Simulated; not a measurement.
# Preparing La2O3 (P-3m1) as a host crystal

Aim: the runs on the perfect crystal La2O3 (P-3m1) that a defect calculation needs first.

Main program and level: unnamed code; plane-wave PAW DFT, PBEsol; single point of the host's primitive cell on a dense mesh; PAW set soft_1, in the first sound run; inputs show where later runs differ.

## Step 1: Set-up

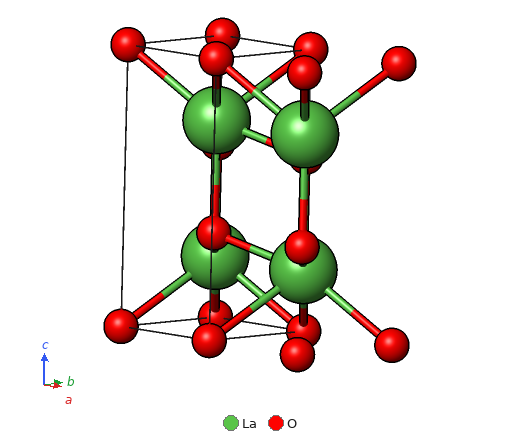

Start, viewed slightly off an axis; lanthanum green, oxygen red. 2×1×1 cells are drawn. Bonds to atoms that aren't drawn are left out. Some periodic images of atoms are drawn too.

## Step 2: Primitive cell on a dense mesh

A dense mesh gives the host's converged energy, against which the supercell's sampling is tested.

dense/input.yaml

```yaml
crystal:
  lattice:
    - [4.0233908177, -2.95e-08, 0.0]
    - [-2.0116953833, 3.4843586723, 0.0]
    - [0.0, 0.0, 6.2222528885]
  atoms:
    - { symbol: La, position: [0.6666666667, 0.3333333333, 0.7546200505] }
    - { symbol: La, position: [0.3333333333, 0.6666666667, 0.2453799495] }
    - { symbol: O, position: [0.6666666667, 0.3333333333, 0.3539966585] }
    - { symbol: O, position: [0.3333333333, 0.6666666667, 0.6460033415] }
    - { symbol: O, position: [0.0, 0.0, 0.0] }
basis:
  ecutwfc: 420
  xc_grid: 2
hamiltonian:
  xc: pbesol
  pseudopotentials: { kind: paw, paw: { folder: soft_1 }, xc_functional: pbe }
kpoints:
  mp_grid: { grid: [8, 8, 5] }
scf:
  occupations: { method: fermi_dirac, width: 0.01 }
  max_iter: 80
```

The run is started by

```console
> dft run input.yaml --threads 8 --pin off --max-ram 15073MiB --backend cpu --events-out ev --progress --plain --runs-dir out
```

Numbers of over 12 decimals in the logs are rounded to 6 here.

The log of the run:

```text
Engine: dft, aarch64-unknown-linux-gnu
Pseudopotentials: kind: paw
Pseudopotential: La, paw, valence charge 11, recommended cutoff 420 eV (normal), soft_1/La.paw
Pseudopotential: O, paw, valence charge 6, recommended cutoff 420 eV (normal), soft_1/O.paw
Functional definition: PBEsol
  exchange = pbesol_x
  correlation = pbesol_c
Crystal: 5 atoms, lattice volume = 87.229 Å³
Basis set: ecut = 420 eV, 1725 PW (Γ), exchange–correlation on 54×54×90 points (8 copies of the dense FFT grid, shifted against one another)
Bands: 25, of which v1, the nominal top of the filled ones, is band 20 counted from 1 (19 counted from 0)
Symmetry: 12 space group operations
Space group: P-3m1 (ITA 164), of the structure as read, at distance tolerance 4.4e-5 Å
k-points: 40 of 320
Non-local potential: La, projectors of the file, l = 0: 3, l = 1: 2, l = 2: 2, l = 3: 3
Non-local potential: O, projectors of the file, l = 0: 2, l = 1: 2, l = 2: 1
PAW form: soft (Blöchl's): semilocal exchange-correlation on the pseudo side does not see the compensation charge
PAW frozen core: La, regenerated for the run's functional, and the local potential with it (the file was generated under x = pbe(κ = 0.804, μ = 0.219515), c = pbe(β = 0.066725))
PAW frozen core: O, regenerated for the run's functional, and the local potential with it (the file was generated under x = pbe(κ = 0.804, μ = 0.219515), c = pbe(β = 0.066725))
PAW one-centre angular grid: La, 590 points (default); XC on 64 Gauss nodes
PAW one-centre angular grid: O, 110 points (default); XC on 64 Gauss nodes
Initial density: superposition of atomic densities (chi_scale 0.1, normalization cell, long waves kept (reshape's long-wave potential 0.03 eV rms))
Initial wavefunctions: pseudopotential atomic-orbital guess
Functional: x = pbesol(κ = 0.804, μ = 0.123457), c = pbesol(β = 0.046)
SCF iter   1: F=—  HF=-14015.618050 eV  |F-HF|=—  |Δ(HF+E_count)|=         —  Δρ=7.85e-2  dr2=4.85e0  ethr=3.10e-3  ⟨swp⟩=5.0  Hψ=4493  notcnv=0
preconditioner: auto → Resta (q_TF=auto, 2.396 Å⁻¹)  ε∞=5.5  [insulator: Δε(μ)=2.570 eV  Ē_g=11.192 eV  σ=0.010 eV  W_gap=1.00  n_scr=22 (ndim 8)  ℏωp=23.9 eV  f_vac=0.000  D(μ)=0.00/eV (n_scr^D=0)  ε∞_Penn≈5.5]
SCF iter   2: F=—  HF=-14015.061395 eV  |F-HF|=—  |Δ(HF+E_count)|=   5.57e-1  Δρ=3.90e-2  dr2=1.54e0  ethr=3.10e-3  ⟨swp⟩=6.5  Hψ=3123  notcnv=0  defer=41
SCF iter   3: F=—  HF=-14014.863938 eV  |F-HF|=—  |Δ(HF+E_count)|=   1.97e-1  Δρ=1.61e-2  dr2=3.12e-1  ethr=3.10e-3  ⟨swp⟩=3.5  Hψ=2155  notcnv=0  defer=42
SCF iter   4: F=—  HF=-14014.866792 eV  |F-HF|=—  |Δ(HF+E_count)|=   2.85e-3  Δρ=6.85e-3  dr2=4.40e-2  ethr=7.79e-4  ⟨swp⟩=4.0  Hψ=1808  notcnv=0  defer=40
SCF iter   5: F=—  HF=-14014.864465 eV  |F-HF|=—  |Δ(HF+E_count)|=   2.33e-3  Δρ=3.79e-3  dr2=1.36e-2  ethr=1.10e-4  ⟨swp⟩=4.5  Hψ=1892  notcnv=0  defer=42
SCF iter   6: F=—  HF=-14014.864303 eV  |F-HF|=—  |Δ(HF+E_count)|=   1.62e-4  Δρ=1.30e-3  dr2=1.54e-3  ethr=3.39e-5  ⟨swp⟩=3.8  Hψ=1729  notcnv=0  defer=3
automatic band count: iteration 6 solves 24 bands in place of 25: the levels show a gap, and the empty bands left out lie too high to hold charge; the band table lists the bands solved (type scf.n_extra_bands for more)
SCF iter   7: F=—  HF=-14014.865675 eV  |F-HF|=—  |Δ(HF+E_count)|=   1.37e-3  Δρ=3.39e-4  dr2=1.32e-4  ethr=3.84e-6  ⟨swp⟩=5.0  Hψ=2315  notcnv=0  defer=3
SCF iter   8: F=—  HF=-14014.865729 eV  |F-HF|=—  |Δ(HF+E_count)|=   5.41e-5  Δρ=8.38e-5  dr2=8.66e-6  ethr=3.30e-7  ⟨swp⟩=4.3  Hψ=2039  notcnv=0  defer=2
SCF iter   9: F=—  HF=-14014.865753 eV  |F-HF|=—  |Δ(HF+E_count)|=   2.43e-5  Δρ=2.00e-5  dr2=3.82e-7  ethr=2.16e-8  ⟨swp⟩=2.0  Hψ=1378  notcnv=0
SCF iter  10: F=-14014.865753 eV  HF=-14014.865753 eV  |F-HF|=1.18e-9  |Δ(HF+E_count)|=   2.76e-9  Δρ=2.48e-6  dr2=7.80e-9  ethr=2.50e-10  ⟨swp⟩=3.0  Hψ=2438  notcnv=0
SCF 1 converged in 10 iterations: F = -14014.865753 eV  dr2 = 7.80e-9
  greatest PAW one-centre occupation: 0.971 electrons in one spin orbital (limit 2), on the La atom at site 1 (counted from 0), in its partial waves of l = 0
SCF converged after 10 iterations
Free energy (F): -14014.865753 eV
Harris-Foulkes:  -14014.865753 eV  (|F-HF|=1.18e-9)
Internal energy: -14014.865753 eV  (E = F + TS)
E sigma→0 (E₀):  -14014.865753 eV
Fermi energy:    10.452243 eV
--- Per-component energies (eV) ---
  E_band       = -49.160611
  E_kinetic    = 870.570314
  E_local      = -1561.731785  (includes V_loc(G=0)·N_el)
  E_nonlocal   = 334.973503
  E_hartree    = 573.291746
  E_xc         = -496.366063
  E_vxc        = -562.184449  (∫ρ·V_xc dr)
  E_paw        = -11127.422532  (= ΣΔE_a)
  E_vpaw       = -277.375438  (= ΣTr[D̂ρ^β])
  E_aug_tail   = 0.002263  (compensation charges beyond the density's cutoff)
  E_ewald      = -2608.627134
  E_core_change = 0.443936  (= ΣΔE_core)
  E_smearing   = -0.000000  (= −TS)
  E_closure    = -0.000000  (closes the sum)
  Σ components = -14014.865753   (vs F -14014.865753, Δ=0.00e0)
```

The job ended after 0.91 s (8 threads of Arm Neoverse V2, shared host; peak memory 0.47 GiB).

Reading the cycles: dr2 is the Hartree energy of the density residual (eV), the measure of convergence; HF is the Harris–Foulkes estimate of the energy, which meets the free energy F at convergence.

## Step 3: Self-consistent run

This step: plane-wave PAW DFT, PBEsol; single point of the defect-free supercell, a test of its k-points; PAW set soft_1.

System of this step: La2O3 (P-3m1). The cell holds 90 atoms: 36 La and 54 O. Its edges and angles: a = 12.070 Å, b = 12.070 Å, c = 12.445 Å, α = 90.0°, β = 90.0°, γ = 120.0°.

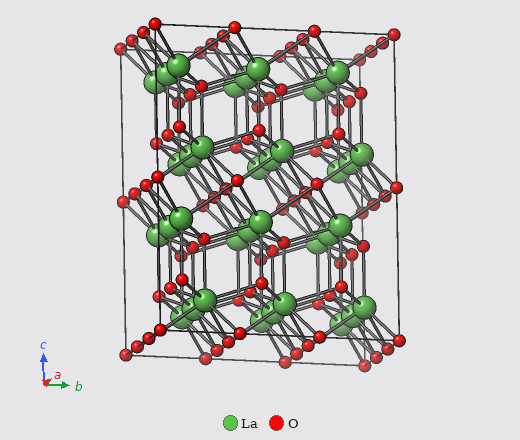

The cell of this step (lanthanum green, oxygen red). Bonds to atoms that aren't drawn are left out. Some periodic images of atoms are drawn too.

pristine.sampling/input.yaml

```yaml
crystal:
  lattice:
    - [12.0701724531, -8.86e-08, 0.0]
    - [-6.0350861498, 10.4530760168, 0.0]
    - [0.0, 0.0, 12.444505777]
  atoms:
    - { symbol: La, position: [0.2222222222, 0.1111111111, 0.3773100252] }
    - { symbol: La, position: [0.1111111111, 0.2222222222, 0.1226899748] }
    - { symbol: O, position: [0.2222222222, 0.1111111111, 0.1769983292] }
    - { symbol: O, position: [0.1111111111, 0.2222222222, 0.3230016708] }
    - { symbol: O, position: [0.0, 0.0, 0.0] }
    - { symbol: La, position: [0.2222222222, 0.1111111111, 0.8773100252] }
    - { symbol: La, position: [0.1111111111, 0.2222222222, 0.6226899748] }
    - { symbol: O, position: [0.2222222222, 0.1111111111, 0.6769983292] }
    - { symbol: O, position: [0.1111111111, 0.2222222222, 0.8230016708] }
    - { symbol: O, position: [0.0, 0.0, 0.5] }
    - { symbol: La, position: [0.2222222222, 0.4444444444, 0.3773100252] }
    - { symbol: La, position: [0.1111111111, 0.5555555556, 0.1226899748] }
    - { symbol: O, position: [0.2222222222, 0.4444444444, 0.1769983292] }
    - { symbol: O, position: [0.1111111111, 0.5555555556, 0.3230016708] }
    - { symbol: O, position: [0.0, 0.3333333333, 0.0] }
    - { symbol: La, position: [0.2222222222, 0.4444444444, 0.8773100252] }
    - { symbol: La, position: [0.1111111111, 0.5555555556, 0.6226899748] }
    - { symbol: O, position: [0.2222222222, 0.4444444444, 0.6769983292] }
    - { symbol: O, position: [0.1111111111, 0.5555555556, 0.8230016708] }
    - { symbol: O, position: [0.0, 0.3333333333, 0.5] }
    - { symbol: La, position: [0.2222222222, 0.7777777778, 0.3773100252] }
    - { symbol: La, position: [0.1111111111, 0.8888888889, 0.1226899748] }
    - { symbol: O, position: [0.2222222222, 0.7777777778, 0.1769983292] }
    - { symbol: O, position: [0.1111111111, 0.8888888889, 0.3230016708] }
    - { symbol: O, position: [0.0, 0.6666666667, 0.0] }
    - { symbol: La, position: [0.2222222222, 0.7777777778, 0.8773100252] }
    - { symbol: La, position: [0.1111111111, 0.8888888889, 0.6226899748] }
    - { symbol: O, position: [0.2222222222, 0.7777777778, 0.6769983292] }
    - { symbol: O, position: [0.1111111111, 0.8888888889, 0.8230016708] }
    - { symbol: O, position: [0.0, 0.6666666667, 0.5] }
    - { symbol: La, position: [0.5555555556, 0.1111111111, 0.3773100252] }
    - { symbol: La, position: [0.4444444444, 0.2222222222, 0.1226899748] }
    - { symbol: O, position: [0.5555555556, 0.1111111111, 0.1769983292] }
    - { symbol: O, position: [0.4444444444, 0.2222222222, 0.3230016708] }
    - { symbol: O, position: [0.3333333333, 0.0, 0.0] }
    - { symbol: La, position: [0.5555555556, 0.1111111111, 0.8773100252] }
    - { symbol: La, position: [0.4444444444, 0.2222222222, 0.6226899748] }
    - { symbol: O, position: [0.5555555556, 0.1111111111, 0.6769983292] }
    - { symbol: O, position: [0.4444444444, 0.2222222222, 0.8230016708] }
    - { symbol: O, position: [0.3333333333, 0.0, 0.5] }
    - { symbol: La, position: [0.5555555556, 0.4444444444, 0.3773100252] }
    - { symbol: La, position: [0.4444444444, 0.5555555556, 0.1226899748] }
    - { symbol: O, position: [0.5555555556, 0.4444444444, 0.1769983292] }
    - { symbol: O, position: [0.4444444444, 0.5555555556, 0.3230016708] }
    - { symbol: O, position: [0.3333333333, 0.3333333333, 0.0] }
    - { symbol: La, position: [0.5555555556, 0.4444444444, 0.8773100252] }
    - { symbol: La, position: [0.4444444444, 0.5555555556, 0.6226899748] }
    - { symbol: O, position: [0.5555555556, 0.4444444444, 0.6769983292] }
    - { symbol: O, position: [0.4444444444, 0.5555555556, 0.8230016708] }
    - { symbol: O, position: [0.3333333333, 0.3333333333, 0.5] }
    - { symbol: La, position: [0.5555555556, 0.7777777778, 0.3773100252] }
    - { symbol: La, position: [0.4444444444, 0.8888888889, 0.1226899748] }
    - { symbol: O, position: [0.5555555556, 0.7777777778, 0.1769983292] }
    - { symbol: O, position: [0.4444444444, 0.8888888889, 0.3230016708] }
    - { symbol: O, position: [0.3333333333, 0.6666666667, 0.0] }
    - { symbol: La, position: [0.5555555556, 0.7777777778, 0.8773100252] }
    - { symbol: La, position: [0.4444444444, 0.8888888889, 0.6226899748] }
    - { symbol: O, position: [0.5555555556, 0.7777777778, 0.6769983292] }
    - { symbol: O, position: [0.4444444444, 0.8888888889, 0.8230016708] }
    - { symbol: O, position: [0.3333333333, 0.6666666667, 0.5] }
    - { symbol: La, position: [0.8888888889, 0.1111111111, 0.3773100252] }
    - { symbol: La, position: [0.7777777778, 0.2222222222, 0.1226899748] }
    - { symbol: O, position: [0.8888888889, 0.1111111111, 0.1769983292] }
    - { symbol: O, position: [0.7777777778, 0.2222222222, 0.3230016708] }
    - { symbol: O, position: [0.6666666667, 0.0, 0.0] }
    - { symbol: La, position: [0.8888888889, 0.1111111111, 0.8773100252] }
    - { symbol: La, position: [0.7777777778, 0.2222222222, 0.6226899748] }
    - { symbol: O, position: [0.8888888889, 0.1111111111, 0.6769983292] }
    - { symbol: O, position: [0.7777777778, 0.2222222222, 0.8230016708] }
    - { symbol: O, position: [0.6666666667, 0.0, 0.5] }
    - { symbol: La, position: [0.8888888889, 0.4444444444, 0.3773100252] }
    - { symbol: La, position: [0.7777777778, 0.5555555556, 0.1226899748] }
    - { symbol: O, position: [0.8888888889, 0.4444444444, 0.1769983292] }
    - { symbol: O, position: [0.7777777778, 0.5555555556, 0.3230016708] }
    - { symbol: O, position: [0.6666666667, 0.3333333333, 0.0] }
    - { symbol: La, position: [0.8888888889, 0.4444444444, 0.8773100252] }
    - { symbol: La, position: [0.7777777778, 0.5555555556, 0.6226899748] }
    - { symbol: O, position: [0.8888888889, 0.4444444444, 0.6769983292] }
    - { symbol: O, position: [0.7777777778, 0.5555555556, 0.8230016708] }
    - { symbol: O, position: [0.6666666667, 0.3333333333, 0.5] }
    - { symbol: La, position: [0.8888888889, 0.7777777778, 0.3773100252] }
    - { symbol: La, position: [0.7777777778, 0.8888888889, 0.1226899748] }
    - { symbol: O, position: [0.8888888889, 0.7777777778, 0.1769983292] }
    - { symbol: O, position: [0.7777777778, 0.8888888889, 0.3230016708] }
    - { symbol: O, position: [0.6666666667, 0.6666666667, 0.0] }
    - { symbol: La, position: [0.8888888889, 0.7777777778, 0.8773100252] }
    - { symbol: La, position: [0.7777777778, 0.8888888889, 0.6226899748] }
    - { symbol: O, position: [0.8888888889, 0.7777777778, 0.6769983292] }
    - { symbol: O, position: [0.7777777778, 0.8888888889, 0.8230016708] }
    - { symbol: O, position: [0.6666666667, 0.6666666667, 0.5] }
basis:
  ecutwfc: 420
  xc_grid: 2
hamiltonian:
  xc: pbesol
  pseudopotentials: { kind: paw, paw: { folder: soft_1 }, xc_functional: pbe }
kpoints:
  mp_grid: { grid: [1, 1, 1], shift: [0.25, 0.25, 0.25] }
scf:
  occupations: { method: fermi_dirac, width: 0.01 }
  max_iter: 80
```

The log of the run:

```text
[...]
Crystal: 90 atoms, lattice volume = 1570.129 Å³
Basis set: ecut = 420 eV, 30719 PW (Γ), exchange–correlation on 162×162×180 points (8 copies of the dense FFT grid, shifted against one another)
Bands: 450, of which v1, the nominal top of the filled ones, is band 360 counted from 1 (359 counted from 0)
Symmetry: 36 space group operations
k-points: 1
[...]
SCF iter   1: F=—  HF=-252281.103135 eV  |F-HF|=—  |Δ(HF+E_count)|=         —  Δρ=7.85e-2  dr2=8.72e1  ethr=3.10e-3  ⟨swp⟩=5.0  Hψ=1879  notcnv=0
[...]
SCF iter  10: F=-252267.564594 eV  HF=-252267.564594 eV  |F-HF|=4.07e-8  |Δ(HF+E_count)|=   2.43e-7  Δρ=2.41e-6  dr2=1.13e-7  ethr=1.39e-10  ⟨swp⟩=3.0  Hψ=1141  notcnv=0
SCF 1 converged in 10 iterations: F = -252267.564594 eV  dr2 = 1.13e-7
[...]
SCF converged after 10 iterations
Free energy (F): -252267.564594 eV
[...]
Internal energy: -252267.564594 eV  (E = F + TS)
E sigma→0 (E₀):  -252267.564594 eV
Fermi energy:    10.469898 eV
[...]
```

Run time: 9.3 s. Hardware: 8 threads; peak memory 4.1 GiB.

This step gave:

```yaml
energy_over_dense_mesh: 2.11e-4 eV/atom
```

[end of part 1 of 4]

[Logs are printed without paths, hosts, clocks, repeated set-up lines and the standing remarks that a program may print on its own settings, such as how far it seeks lower states.]

[Hosts, paths, dates, database ids (printed as entryN), source tags and the programs' standing remarks are cut or masked in the printed files.]

[Runs of the host that timed out are not shown.]

[For some hosts the program warned that the k-mesh of the response run may be too coarse for force constants and the static dielectric constant; such warnings are not always shown.]
